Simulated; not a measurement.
# AlN (P6_3mc): C_N, q = −1

One charge state (−1) of a substitutional impurity in AlN (P6_3mc), run in a cell of 72 host atoms with 1 N taken out and 1 C put in.

Calculated with an electronic-structure code; plane-wave PAW DFT, r2SCAN and PBEsol; relaxation and single points of a defect supercell at fixed charge in a uniform background.

**1. The starting structure**

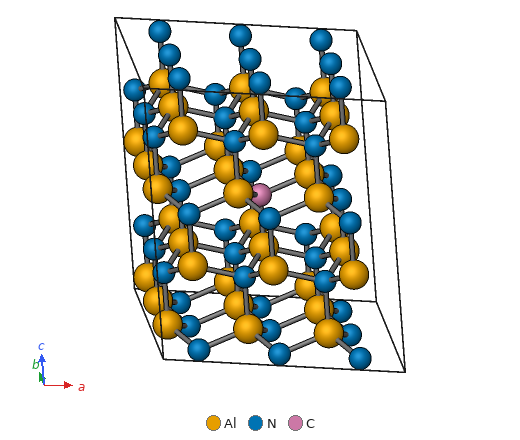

The starting structure, seen from a free direction (aluminium orange, nitrogen blue, carbon pink). Some periodic images of atoms are drawn too.

The cell holds 72 atoms: 36 Al, 35 N and 1 C. Cell: a = 9.320 Å, b = 9.320 Å, c = 9.957 Å, α = 90.0°, β = 90.0°, γ = 120.0°. It derives from AlN (space group P6_3mc). Nearest the centre at fractional (0.556, 0.444, 0.440): C35 at 0.00 Å, Al26 at 1.89 Å, Al58 at 1.89 Å, Al34 at 1.89 Å, Al33 at 1.90 Å, N32 at 3.07 Å, N28 at 3.07 Å, N64 at 3.07 Å. The cell carries charge −1.

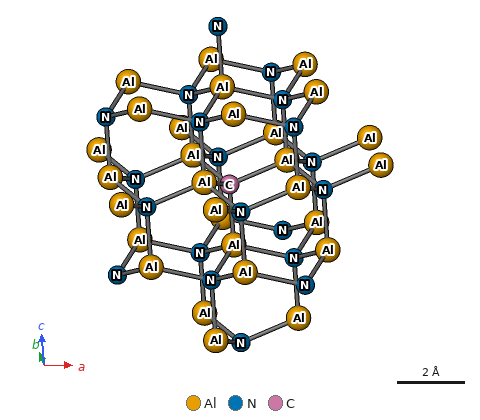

The atoms within 5 Å of the centre.

As a file:

```xyz
72
Lattice="9.3201 0.0000 0.0000 -4.6600 8.0714 0.0000 0.0000 0.0000 9.9571" Properties=species:S:1:pos:R:3 pbc="T T T"
Al    1.5533    0.8968    2.4853
Al    0.0000    1.7937    4.9746
N     1.5533    0.8968    4.3851
N     0.0000    1.7937    1.8958
Al    1.5533    0.8968    7.4639
Al    0.0000    1.7937    9.9532
N     1.5533    0.8968    9.3637
N     0.0000    1.7937    6.8744
Al    0.0000    3.5873    2.4853
Al   -1.5533    4.4841    4.9746
N     0.0000    3.5873    4.3851
N    -1.5533    4.4841    1.8958
Al    0.0000    3.5873    7.4639
Al   -1.5533    4.4841    9.9532
N     0.0000    3.5873    9.3637
N    -1.5533    4.4841    6.8744
Al   -1.5533    6.2778    2.4853
Al   -3.1067    7.1746    4.9746
N    -1.5533    6.2778    4.3851
N    -3.1067    7.1746    1.8958
Al   -1.5533    6.2778    7.4639
Al   -3.1067    7.1746    9.9532
N    -1.5533    6.2778    9.3637
N    -3.1067    7.1746    6.8744
Al    4.6600    0.8968    2.4853
Al    3.1067    1.7937    4.9746
N     4.6600    0.8968    4.3851
N     3.1067    1.7937    1.8958
Al    4.6600    0.8968    7.4639
Al    3.1067    1.7937    9.9532
N     4.6600    0.8968    9.3637
N     3.1067    1.7937    6.8744
Al    3.1067    3.5873    2.4853
Al    1.5533    4.4841    4.9746
C     3.1067    3.5873    4.3851
N     1.5533    4.4841    1.8958
Al    3.1067    3.5873    7.4639
Al    1.5533    4.4841    9.9532
N     3.1067    3.5873    9.3637
N     1.5533    4.4841    6.8744
Al    1.5533    6.2778    2.4853
Al    0.0000    7.1746    4.9746
N     1.5533    6.2778    4.3851
N     0.0000    7.1746    1.8958
Al    1.5533    6.2778    7.4639
Al    0.0000    7.1746    9.9532
N     1.5533    6.2778    9.3637
N     0.0000    7.1746    6.8744
Al    7.7667    0.8968    2.4853
Al    6.2134    1.7937    4.9746
N     7.7667    0.8968    4.3851
N     6.2134    1.7937    1.8958
Al    7.7667    0.8968    7.4639
Al    6.2134    1.7937    9.9532
N     7.7667    0.8968    9.3637
N     6.2134    1.7937    6.8744
Al    6.2134    3.5873    2.4853
Al    4.6600    4.4841    4.9746
N     6.2134    3.5873    4.3851
N     4.6600    4.4841    1.8958
Al    6.2134    3.5873    7.4639
Al    4.6600    4.4841    9.9532
N     6.2134    3.5873    9.3637
N     4.6600    4.4841    6.8744
Al    4.6600    6.2778    2.4853
Al    3.1067    7.1746    4.9746
N     4.6600    6.2778    4.3851
N     3.1067    7.1746    1.8958
Al    4.6600    6.2778    7.4639
Al    3.1067    7.1746    9.9532
N     4.6600    6.2778    9.3637
N     3.1067    7.1746    6.8744
```

Screening for the image-charge correction: ε∞ = (4.48, 4.48, 4.71), ε0 = (8.13, 8.13, 9.66), from a response run on this crystal (DFPT, PBEsol) at that run's own cell.

The cell's shortest repeat is 9.3 Å.

**2. Relaxing the atoms, r2SCAN**

Each atom starts 0.05 Å or so off its site in a random direction: a symmetric start keeps its symmetry, and would miss off-centre moves and Jahn–Teller distortions. Forces are taken at one point at (¼, ¼, ¼). The cell holds 1 electron more than the neutral one, with a uniform background that keeps it neutral on the whole.

Input file qm1.relax/input.yaml:

```yaml
crystal:
  lattice:
    - [9.32008818, 9.0e-08, 0.0]
    - [-4.66004417, 8.07143309, 0.0]
    - [0.0, 0.0, 9.95712071]
  atoms:
    - { symbol: Al, position: [0.22222222, 0.11111111, 0.24960226] }
    - { symbol: Al, position: [0.11111111, 0.22222222, 0.49960226] }
    - { symbol: "N", position: [0.22222222, 0.11111111, 0.44039774] }
    - { symbol: "N", position: [0.11111111, 0.22222222, 0.19039774] }
    - { symbol: Al, position: [0.22222222, 0.11111111, 0.74960226] }
    - { symbol: Al, position: [0.11111111, 0.22222222, 0.99960226] }
    - { symbol: "N", position: [0.22222222, 0.11111111, 0.94039774] }
    - { symbol: "N", position: [0.11111111, 0.22222222, 0.69039774] }
    - { symbol: Al, position: [0.22222222, 0.44444444, 0.24960226] }
    - { symbol: Al, position: [0.11111111, 0.55555556, 0.49960226] }
    - { symbol: "N", position: [0.22222222, 0.44444444, 0.44039774] }
    - { symbol: "N", position: [0.11111111, 0.55555556, 0.19039774] }
    - { symbol: Al, position: [0.22222222, 0.44444444, 0.74960226] }
    - { symbol: Al, position: [0.11111111, 0.55555556, 0.99960226] }
    - { symbol: "N", position: [0.22222222, 0.44444444, 0.94039774] }
    - { symbol: "N", position: [0.11111111, 0.55555556, 0.69039774] }
    - { symbol: Al, position: [0.22222222, 0.77777778, 0.24960226] }
    - { symbol: Al, position: [0.11111111, 0.88888889, 0.49960226] }
    - { symbol: "N", position: [0.22222222, 0.77777778, 0.44039774] }
    - { symbol: "N", position: [0.11111111, 0.88888889, 0.19039774] }
    - { symbol: Al, position: [0.22222222, 0.77777778, 0.74960226] }
    - { symbol: Al, position: [0.11111111, 0.88888889, 0.99960226] }
    - { symbol: "N", position: [0.22222222, 0.77777778, 0.94039774] }
    - { symbol: "N", position: [0.11111111, 0.88888889, 0.69039774] }
    - { symbol: Al, position: [0.55555556, 0.11111111, 0.24960226] }
    - { symbol: Al, position: [0.44444444, 0.22222222, 0.49960226] }
    - { symbol: "N", position: [0.55555556, 0.11111111, 0.44039774] }
    - { symbol: "N", position: [0.44444444, 0.22222222, 0.19039774] }
    - { symbol: Al, position: [0.55555556, 0.11111111, 0.74960226] }
    - { symbol: Al, position: [0.44444444, 0.22222222, 0.99960226] }
    - { symbol: "N", position: [0.55555556, 0.11111111, 0.94039774] }
    - { symbol: "N", position: [0.44444444, 0.22222222, 0.69039774] }
    - { symbol: Al, position: [0.55555556, 0.44444444, 0.24960226] }
    - { symbol: Al, position: [0.44444444, 0.55555556, 0.49960226] }
    - { symbol: C, position: [0.55555556, 0.44444444, 0.44039774] }
    - { symbol: "N", position: [0.44444444, 0.55555556, 0.19039774] }
    - { symbol: Al, position: [0.55555556, 0.44444444, 0.74960226] }
    - { symbol: Al, position: [0.44444444, 0.55555556, 0.99960226] }
    - { symbol: "N", position: [0.55555556, 0.44444444, 0.94039774] }
    - { symbol: "N", position: [0.44444444, 0.55555556, 0.69039774] }
    - { symbol: Al, position: [0.55555556, 0.77777778, 0.24960226] }
    - { symbol: Al, position: [0.44444444, 0.88888889, 0.49960226] }
    - { symbol: "N", position: [0.55555556, 0.77777778, 0.44039774] }
    - { symbol: "N", position: [0.44444444, 0.88888889, 0.19039774] }
    - { symbol: Al, position: [0.55555556, 0.77777778, 0.74960226] }
    - { symbol: Al, position: [0.44444444, 0.88888889, 0.99960226] }
    - { symbol: "N", position: [0.55555556, 0.77777778, 0.94039774] }
    - { symbol: "N", position: [0.44444444, 0.88888889, 0.69039774] }
    - { symbol: Al, position: [0.88888889, 0.11111111, 0.24960226] }
    - { symbol: Al, position: [0.77777778, 0.22222222, 0.49960226] }
    - { symbol: "N", position: [0.88888889, 0.11111111, 0.44039774] }
    - { symbol: "N", position: [0.77777778, 0.22222222, 0.19039774] }
    - { symbol: Al, position: [0.88888889, 0.11111111, 0.74960226] }
    - { symbol: Al, position: [0.77777778, 0.22222222, 0.99960226] }
    - { symbol: "N", position: [0.88888889, 0.11111111, 0.94039774] }
    - { symbol: "N", position: [0.77777778, 0.22222222, 0.69039774] }
    - { symbol: Al, position: [0.88888889, 0.44444444, 0.24960226] }
    - { symbol: Al, position: [0.77777778, 0.55555556, 0.49960226] }
    - { symbol: "N", position: [0.88888889, 0.44444444, 0.44039774] }
    - { symbol: "N", position: [0.77777778, 0.55555556, 0.19039774] }
    - { symbol: Al, position: [0.88888889, 0.44444444, 0.74960226] }
    - { symbol: Al, position: [0.77777778, 0.55555556, 0.99960226] }
    - { symbol: "N", position: [0.88888889, 0.44444444, 0.94039774] }
    - { symbol: "N", position: [0.77777778, 0.55555556, 0.69039774] }
    - { symbol: Al, position: [0.88888889, 0.77777778, 0.24960226] }
    - { symbol: Al, position: [0.77777778, 0.88888889, 0.49960226] }
    - { symbol: "N", position: [0.88888889, 0.77777778, 0.44039774] }
    - { symbol: "N", position: [0.77777778, 0.88888889, 0.19039774] }
    - { symbol: Al, position: [0.88888889, 0.77777778, 0.74960226] }
    - { symbol: Al, position: [0.77777778, 0.88888889, 0.99960226] }
    - { symbol: "N", position: [0.88888889, 0.77777778, 0.94039774] }
    - { symbol: "N", position: [0.77777778, 0.88888889, 0.69039774] }
  host:
    repeats: [3, 3, 2]
    atoms:
      - { symbol: Al, position: [0.66666667, 0.33333333, 0.49920451] }
      - { symbol: Al, position: [0.33333333, 0.66666667, 0.99920451] }
      - { symbol: "N", position: [0.66666667, 0.33333333, 0.88079549] }
      - { symbol: "N", position: [0.33333333, 0.66666667, 0.38079549] }
total_charge: -1
basis:
  ecutwfc: 500
  xc_grid: 2
hamiltonian:
  xc: r2scan
kpoints:
  mp_grid: { grid: [1, 1, 1], shift: [0.25, 0.25, 0.25] }
scf:
  occupations: { method: fixed }
  max_iter: 100
output:
  forces: true
  charged_corrections:
    epsilon: [4.48, 4.48, 4.71]
    static_epsilon: [8.13, 8.13, 9.66]
    defect_position: [0.555556, 0.444444, 0.440398]
relax:
  f_tol: 0.02
  max_steps: 80
  random_displacement: { amplitude: 0.05, seed: 5746 }
checkpoint:
  write: "../qm1.relax.run"
  compress: false
  write_wavefunctions: true
  write_every: 100000
```

Run with:

```
$ dft run input.yaml --threads 4 --pin off --max-ram 7536MiB --backend cpu --events-out ev --progress --plain --runs-dir out
```

Numbers of over 12 decimals in the logs are rounded to 6 here.

Output:

```text
[... repeated set-up lines and file paths are left out, and long positions are rounded to six places ...]
Engine: dft, aarch64-unknown-linux-gnu
Pseudopotentials: kind: paw
Pseudopotential: Al, paw, valence charge 3, recommended cutoff 500 eV (meta_gga), Al.paw
Pseudopotential: N, paw, valence charge 5, recommended cutoff 500 eV (meta_gga), N.paw
Pseudopotential: C, paw, valence charge 4, recommended cutoff 500 eV (meta_gga), C.paw
Functional definition: r2SCAN
  parameter k0 = 0.174
  parameter k1 = 0.065
  parameter a1 = 4.9479
  exchange = r2scan_x(k0 = k0, k1 = k1, a1 = a1)
  correlation = r2scan_c
Crystal: 72 atoms, lattice volume = 749.039 Å³
Basis set: ecut = 500 eV, 18913 PW (Γ), exchange–correlation on 144×144×150 points (8 copies of the dense FFT grid, shifted against one another)
Bands: 216, of which v1, the nominal top of the filled ones, is band 144 counted from 1 (143 counted from 0)
Symmetry: 1 space group operations
k-points: 1
Non-local potential: Al, projectors of the file, l = 0: 2, l = 1: 2, l = 2: 1
Non-local potential: N, projectors of the file, l = 0: 2, l = 1: 2, l = 2: 1
Non-local potential: C, projectors of the file, l = 0: 2, l = 1: 2, l = 2: 1
PAW form: soft (Blöchl's): semilocal exchange-correlation on the pseudo side does not see the compensation charge
PAW frozen core: Al, regenerated for the run's functional (the file was generated under x = pbe(κ = 0.804, μ = 0.219515), c = pbe(β = 0.066725))
PAW frozen core: N, regenerated for the run's functional (the file was generated under x = pbe(κ = 0.804, μ = 0.219515), c = pbe(β = 0.066725))
PAW frozen core: C, regenerated for the run's functional (the file was generated under x = pbe(κ = 0.804, μ = 0.219515), c = pbe(β = 0.066725))
PAW one-centre angular grid: Al, 302 points (default); XC on 160 Gauss nodes
PAW one-centre angular grid: N, 302 points (default); XC on 160 Gauss nodes
PAW one-centre angular grid: C, 302 points (default); XC on 239 of its mesh's 2573 points in the sphere
Initial density: superposition of atomic densities (neutral atoms scaled as one to the charged cell's electrons: chi_scale 0, normalization atom), corrected by the library's trained network
Initial wavefunctions: pseudopotential atomic-orbital guess
Functional: x = r2scan, c = r2scan; τ floored in thin density (d = 2e-4 eV/Å³)
SCF iter   1: F=—  HF=-33275.547205 eV  |F-HF|=—  |Δ(HF+E_count)|=         —  Δρ=6.41e-3  dr2=3.78e-1  dr2_τ=5.45e0  ethr=1.77e-3  ⟨swp⟩=5.0  Hψ=744  notcnv=0  defer=70
preconditioner: auto → Resta (q_TF=auto, 2.327 Å⁻¹)  ε∞=3.6  [insulator: Δε(μ)=4.773 eV  Ē_g=14.253 eV  n_scr=156 (ndim 8)  ℏωp=23.0 eV  f_vac=0.000  ε∞_Penn≈3.6]
SCF iter   2: F=—  HF=-33278.097203 eV  |F-HF|=—  |Δ(HF+E_count)|=    2.55e0  Δρ=4.71e-3  dr2=1.54e-1  dr2_τ=6.55e-3  ethr=1.31e-4  ⟨swp⟩=3.0  Hψ=378  notcnv=0  defer=70
SCF iter   3: F=—  HF=-33278.073631 eV  |F-HF|=—  |Δ(HF+E_count)|=   2.36e-2  Δρ=2.20e-3  dr2=2.28e-2  dr2_τ=5.27e-3  ethr=5.36e-5  ⟨swp⟩=2.0  Hψ=297  notcnv=0  defer=70
SCF iter   4: F=—  HF=-33278.068153 eV  |F-HF|=—  |Δ(HF+E_count)|=   5.48e-3  Δρ=2.99e-4  dr2=5.53e-4  dr2_τ=2.02e-4  ethr=7.91e-6  ⟨swp⟩=2.0  Hψ=296  notcnv=0  defer=70
SCF iter   5: F=—  HF=-33278.067754 eV  |F-HF|=—  |Δ(HF+E_count)|=   3.99e-4  Δρ=1.30e-4  dr2=1.09e-4  dr2_τ=8.64e-6  ethr=1.92e-7  ⟨swp⟩=2.0  Hψ=333  notcnv=0  defer=70
SCF iter   6: F=—  HF=-33278.067783 eV  |F-HF|=—  |Δ(HF+E_count)|=   2.85e-5  Δρ=5.10e-5  dr2=2.10e-5  dr2_τ=2.55e-6  ethr=3.79e-8  ⟨swp⟩=2.0  Hψ=291  notcnv=0  defer=70
SCF iter   7: F=-33278.067778 eV  HF=-33278.067779 eV  |F-HF|=6.07e-7  |Δ(HF+E_count)|=   3.46e-6  Δρ=1.35e-5  dr2=1.25e-6  dr2_τ=1.87e-7  ethr=3.47e-9  ⟨swp⟩=4.0  Hψ=512  notcnv=0
SCF 1 converged in 7 iterations: F = -33278.067778 eV  dr2 = 1.25e-6
  greatest PAW one-centre occupation: 0.798 electrons in one spin orbital (limit 2), on the N atom at site 66 (counted from 0), in its partial waves of l = 0
relax step   1: F+E_penalty+E_count = -33278.06777845 eV  Δ(F+E_penalty+E_count) = +0.000e0 eV  max|allowed force component| = 1.984e0 eV/Å  Δτ_max = 0.0000 Å  (7 SCF iters, dr2 threshold 1.00e-5 eV, accepted)
[...]
relax step   2: F+E_penalty+E_count = -33279.68995253 eV  Δ(F+E_penalty+E_count) = -1.622e0 eV  max|allowed force component| = 8.918e-1 eV/Å  Δτ_max = 0.0735 Å  (6 SCF iters, dr2 threshold 1.00e-4 eV, accepted)
relax step   3: F+E_penalty+E_count = -33280.32362388 eV  Δ(F+E_penalty+E_count) = -6.337e-1 eV  max|allowed force component| = 5.433e-2 eV/Å  Δτ_max = 0.0441 Å  (5 SCF iters, dr2 threshold 4.97e-5 eV, accepted)
relax step   4: F+E_penalty+E_count = -33280.32350096 eV  Δ(F+E_penalty+E_count) = +1.229e-4 eV  max|allowed force component| = 4.440e-2 eV/Å  Δτ_max = 0.0054 Å  (6 SCF iters, rejected (line search))
relax step   5: F+E_penalty+E_count = -33280.32362816 eV  Δ(F+E_penalty+E_count) = -4.280e-6 eV  max|allowed force component| = 5.396e-2 eV/Å  Δτ_max = 0.0000 Å  (6 SCF iters, accepted)
relax step   6: F+E_penalty+E_count = -33280.32348239 eV  Δ(F+E_penalty+E_count) = +1.458e-4 eV  max|allowed force component| = 4.437e-2 eV/Å  Δτ_max = 0.0054 Å  (6 SCF iters, rejected (line search))
[...]
relax step   7: F+E_penalty+E_count = -33280.32496914 eV  Δ(F+E_penalty+E_count) = -1.341e-3 eV  max|allowed force component| = 1.104e-2 eV/Å  Δτ_max = 0.0026 Å  (6 SCF iters, accepted)
NSCF: frozen V_eff on 1 k-points
the band table was solved once a step of the walk had ended and its energy, with any forces and stress, was formed, with the checks that follow a solve (1204 applications of the Hamiltonian). They found nothing against the state; [...]
iter 1 solved again at ethr=1.52e-12 eV; its pass at ethr=3.10e-3 eV (dr2=4.38e-9 eV) is discarded
SCF iter   1: F=—  HF=-33280.324969 eV  |F-HF|=—  |Δ(HF+E_count)|=         —  Δρ=7.91e-7  dr2=4.23e-9  dr2_τ=2.94e-10  ethr=1.52e-12  ⟨swp⟩=2.0  Hψ=746  notcnv=0
SCF iter   2: F=-33280.324969 eV  HF=-33280.324969 eV  |F-HF|=1.06e-9  |Δ(HF+E_count)|=   1.08e-9  Δρ=4.32e-7  dr2=1.19e-9  dr2_τ=5.83e-11  ethr=1.47e-12  ⟨swp⟩=2.0  Hψ=364  notcnv=0
SCF 8 converged in 2 iterations: F = -33280.324969 eV  dr2 = 1.19e-9
NSCF: frozen V_eff on 1 k-points
the band table was solved once a step of the walk had ended and its energy, with any forces and stress, was formed, with the checks that follow a solve (796 applications of the Hamiltonian). They found nothing against the state; [...]
SCF converged after 2 iterations
Free energy (F): -33280.324969 eV
Harris-Foulkes:  -33280.324969 eV  (|F-HF|=1.06e-9)
Internal energy: -33280.324969 eV  (E = F + TS)
E sigma→0 (E₀):  -33280.324969 eV
Fermi energy:    7.678245 eV
--- Per-component energies (eV) ---
  E_band       = 425.936799
  E_kinetic    = 5757.194817
  E_local      = -7964.791381  (includes V_loc(G=0)·N_el)
  E_nonlocal   = 1941.216003
  E_hartree    = 2793.182522
  E_xc         = -3559.082070
  E_vxc        = -4287.966379  (∫ρ·V_xc dr)
  E_paw        = -21662.350152  (= ΣΔE_a)
  E_vpaw       = -835.591148  (= ΣTr[D̂ρ^β])
  E_aug_tail   = 0.000668  (compensation charges beyond the density's cutoff)
  E_vtau       = 229.509237  (kinetic-family band-sum trace: ∫τ·v_τ [+ j·A + Jᵃ·Aᵃ] dr)
  E_ewald      = -10582.471953
  E_core_change = -3.223424  (= ΣΔE_core)
  E_smearing   = -0.000000  (= −TS)
  E_closure    = 0.000000  (closes the sum)
  E_deformation_potential = -17.259167  (in the stress; not in F)
  Σ components = -33280.324969   (vs F -33280.324969, Δ=0.00e0)
--- Forces (eV/Å), atoms counted from 1 ---
  atom   1  Al    -0.00191145     0.00254605     0.00666511
  atom   2  Al     0.00267914    -0.00281322     0.00148729
  [... 23 atoms left out ...]
  atom  26  Al     0.00041545     0.00323431     0.00942425
  [... 1 atom left out ...]
  atom  28  N      0.00224074     0.00280328     0.00120513
  [... 3 atoms left out ...]
  atom  32  N     -0.00578606    -0.00087128    -0.00834959
  atom  33  Al     0.00565513     0.00374182    -0.00317024
  atom  34  Al     0.00272130    -0.00110394     0.00048598
  atom  35  C     -0.00276640     0.00242925    -0.01096748
  [... 4 atoms left out ...]
  atom  40  N      0.00203834    -0.00007695    -0.01189829
  [... 17 atoms left out ...]
  atom  58  Al     0.00106329     0.00035514     0.00411991
  [... 1 atom left out ...]
  atom  60  N     -0.00373426     0.00135303    -0.00159204
  [... 3 atoms left out ...]
  atom  64  N     -0.00214372    -0.00009509    -0.00408508
  [... 8 atoms left out ...]
  max |Σ_I F_I| component: 6.17e-2 eV/Å
--- Charged-cell corrections in eV (Makov–Payne, q = -1.000 e, ε = [8.130, 8.130, 9.660]) ---
  F (periodic)     = -33280.324969  (uncorrected; the corrections below are reported, never added to it)
  E_corr1          = +0.263119  (monopole, q²α_M/2ε̄L, of the cell on which ε is isotropic)
  F Makov-Payne    = -33280.061850  (F + E_corr1; no measured alignment; for a localised charge, not one spread in a band: unchecked)
  no potential alignment in this run, which stands beside a crystal: run the host's input off dft write-host-input, and read the two finished runs by dft place-levels (neither reads a slab, a wire or a sheet, whose cell leaves a vacuum)
--- Band table (eV) ---
  k-point 0: bands = ["-8.7904", "-8.5008", "-8.4100", "-8.3236", [... 208 left out ...] "17.7588", "17.8064", "17.8678", "17.9002"]
--- Relaxed structure (7 steps of the walk, 5 accepted, 0 SCFs on fresh bases) ---
  F+E_penalty+E_count = -33280.32496914 eV   max|allowed force component| = 1.104e-2 eV/Å
  atoms:
    - { symbol: Al, position: [0.223597, 0.111780, 0.250572] }
    - { symbol: Al, position: [0.112542, 0.223136, 0.499289] }
    [... 23 atoms left out ...]
    - { symbol: Al, position: [0.444568, 0.222472, 0.500512] }
    [... 1 atom left out ...]
    - { symbol: N, position: [0.443737, 0.220540, 0.186683] }
    [... 3 atoms left out ...]
    - { symbol: N, position: [0.442705, 0.218223, 0.693551] }
    - { symbol: Al, position: [0.555386, 0.444494, 0.251651] }
    - { symbol: Al, position: [0.444271, 0.555642, 0.500620] }
    - { symbol: C, position: [0.555274, 0.444751, 0.442929] }
    [... 4 atoms left out ...]
    - { symbol: N, position: [0.442442, 0.557361, 0.693620] }
    [... 17 atoms left out ...]
    - { symbol: Al, position: [0.777563, 0.555538, 0.500529] }
    [... 1 atom left out ...]
    - { symbol: N, position: [0.779413, 0.556210, 0.186739] }
    [... 3 atoms left out ...]
    - { symbol: N, position: [0.781877, 0.557484, 0.693527] }
    [... 8 atoms left out ...]
```

Elapsed: 91 s, on 4 threads of Arm Neoverse V1, shared host; peak memory 1.6 GiB.

(Part 1 of 2 ends here.)

[Logs are printed without paths, hosts, clocks, repeated set-up lines and the standing remarks that a program may print on its own settings, such as how far it seeks lower states.]

[Hosts, paths, dates, database ids (printed as entryN), source tags and the programs' standing remarks are cut or masked in the printed files.]

[A defect's name tells the site on which it was built; relaxed atoms can leave that site.]

[For some hosts the program warned that the k-mesh of the response run may be too coarse for force constants and the static dielectric constant; such warnings are not shown here.]
